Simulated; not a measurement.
# Run report: CH7AlN2, single-point calculation

The run: single-point calculation of CH7AlN2. Method and program: RKS r2SCAN0-D4/def2-TZVPP.

The geometry comes from this level: PBE0-D4/def2-TZVP.

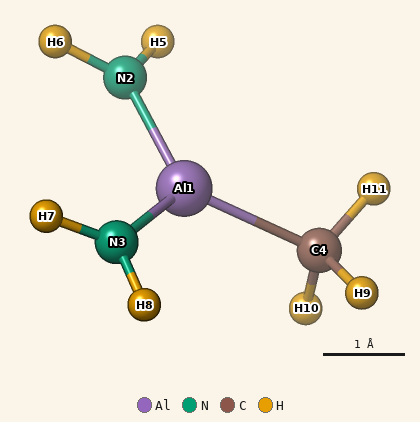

The input geometry (ball-and-stick view, seen at a tilt; atoms are numbered from 1 in the order of the input). Sticks mark near contacts. Bond lengths as drawn: Al–C 1.95 Å, Al–N 1.77 Å, C–H 1.09 Å and H–N 1.01 Å.

**Results in brief**

- outcome: converged
- total energy: −10728.9737 eV
- mean-field energy: −10728.9219 eV
- dispersion energy: −0.0518 eV
- SCF solution under orbital rotations: stable
- hardware: 4 threads of AMD EPYC, 180 GiB of memory available, shared host
- wall time: 8.1 s (CPU time 23 s)
- peak memory: 0.53 GiB

**The input**
```yaml
crystal:
  periodic: [false, false, false]
  atoms:
    - {symbol: Al, position_ang: [-0.384830, 0.292180, -0.147068]}
    - {symbol: N, position_ang: [0.031662, 2.010956, -0.015909]}
    - {symbol: N, position_ang: [-1.521904, -0.392945, 1.028772]}
    - {symbol: C, position_ang: [0.377961, -0.812338, -1.559949]}
    - {symbol: H, position_ang: [0.670345, 2.483846, -0.633430]}
    - {symbol: H, position_ang: [-0.326271, 2.657201, 0.667486]}
    - {symbol: H, position_ang: [-1.973144, 0.105581, 1.777576]}
    - {symbol: H, position_ang: [-1.813219, -1.356308, 1.033762]}
    - {symbol: H, position_ang: [0.378446, -1.872878, -1.294063]}
    - {symbol: H, position_ang: [-0.190907, -0.713490, -2.489815]}
    - {symbol: H, position_ang: [1.409566, -0.527511, -1.785037]}
basis:
  gaussian: {orbitals: def2-TZVPP}
hamiltonian: {xc: {name: r2SCAN0}, dispersion: d4}
```

Command:
```bash
dft run in.yaml --threads 4 --pin off --events-out ev --progress --plain --max-ram 9574MiB
```

**What the program printed**
```
Functional definition: r2SCAN0
  name "r2SCAN0"
  cite "Bursch, Neugebauer, Ehlert & Grimme, J. Chem. Phys. 156, 134105 (2022) doi:10.1063/5.0086040"
  cite "Furness, Kaplan, Ning, Perdew & Sun, J. Phys. Chem. Lett. 11, 8208 (2020) doi:10.1021/acs.jpclett.0c02405"
  cite "Furness, Kaplan, Ning, Perdew & Sun, J. Phys. Chem. Lett. 11, 9248 (2020) doi:10.1021/acs.jpclett.0c03077"
  parent r2scan
  parameter a = 0.25
  parameter k0 = 0.174
  parameter k1 = 0.065
  parameter a1 = 4.9479
  exchange = (1 - a)*r2scan_x(k0 = k0, k1 = k1, a1 = a1) + a*exact_x
  correlation = r2scan_c
1203 factors; their error is unknown
mean field evaluation 1: about -10712.6550 eV, gradient 9.2e1 eV
mean field evaluation 2: about -10703.2686 eV, gradient 1.1e2 eV
mean field evaluation 4: about -10728.8517 eV, gradient 5.0e0 eV
mean field evaluation 8: about -10728.9085 eV, gradient 6.6e-2 eV
mean field evaluation 16: about -10728.9219 eV, gradient 1.6e-5 eV
mean field -10728.92189020 eV, -394.2806071403 hartree, gradient 1.6e-5 eV, S^2 0.000000; 0 other end points of the search recorded, 0 dependent functions left out
reference -10728.92190052 eV, -394.2806075196 hartree; 20, 20 occupied and 213, 213 virtual orbitals, 1203 factors
Total energy: -10728.97368623 eV, -394.2825106095 hartree
```
